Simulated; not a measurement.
# Second-order quadrupolar lines: ¹²⁷I in NH₄I

NH₄I (space group Imm2, No. 44). The field gradients at the nuclei come from a PBEsol calculation by the program. ¹²⁷I has spin 5/2. Drawn is its central transition under fast spinning, to second order in the quadrupolar coupling, with 0.25 ppm of broadening; dotted lines mark the isotropic shift.

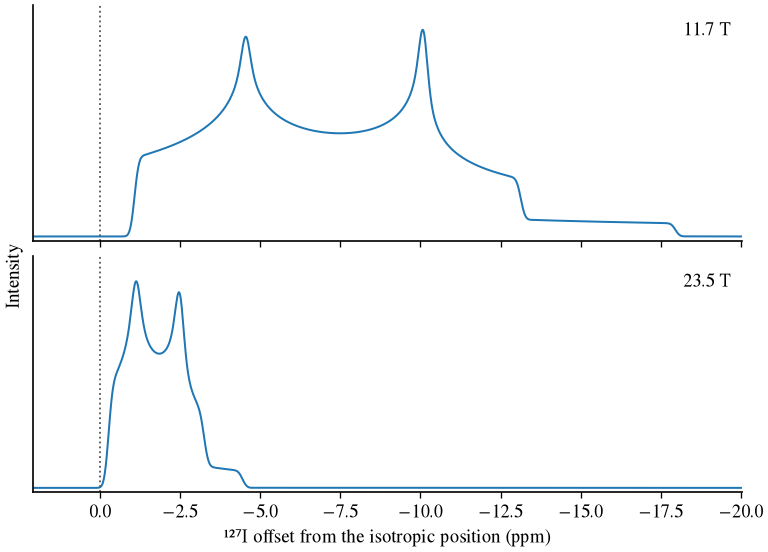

```
site       neighbours  atoms in the computed cell  C_Q (MHz)     η
   I  two H at 2.46 Å                           1       3.44  0.35
```

The steps and horns of the line aren't separate sites; they belong to crystallites turned differently against the field. The second-order effect pulls the line to the right of its isotropic position, the centre of gravity of I by 7.3 ppm at 11.7 T and by 1.8 ppm at 23.5 T. In ppm it falls with the square of the field, so the line also narrows by the same factor, 4.0. The structure is taken as given: this run doesn't tell whether it is the form that the compound takes at room conditions.

The run (SCF and fields at the nuclei, PBEsol, H4IN, 6 atoms, k-mesh 5×5×5, cutoff 420 eV) took 2.6 s on 4 threads of AMD EPYC 7B13 (Zen 3), shared host.
